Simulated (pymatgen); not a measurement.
# PbO₂: powder lines of still and of vibrating atoms

Plattnerite (PbO₂) (space group P4₂/mnm, No. 136); a = 4.958 Å and c = 3.388 Å. The lines were computed for Co Kα radiation (1.7903 Å) by kinematic theory, once with the atoms at rest and then with B factors that average 1.02 Å², 2.04 Å² and 4.08 Å². Each pattern is scaled to its strongest line; the right panel compares each line with its height for atoms at rest, relative to the line at the lowest angle.

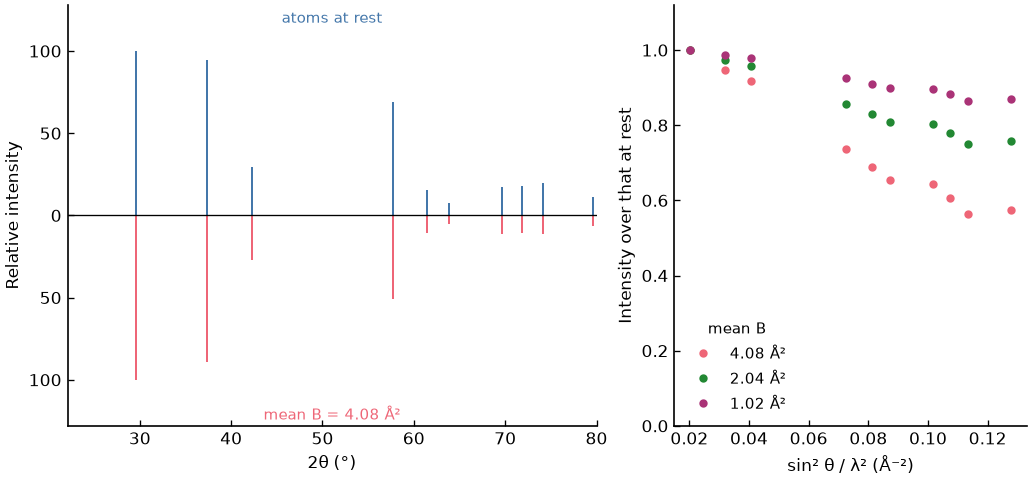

Thermal motion leaves every line where it is and weakens it by exp(−2B sin² θ/λ²), the more the higher the angle. (202) at 79.59°, the line at the highest angle that all runs share, keeps 57 % of its intensity when B averages 4.08 Å², measured against (110) at 29.59°. The formula with that mean B gives 42 %. The difference comes from the atoms' unlike B factors, which weigh differently in each line.

Run times and hardware (pymatgen, X-ray powder pattern, PbO2): 4 runs, 1.2 s each, on 1 thread of Arm Neoverse V2, shared host.
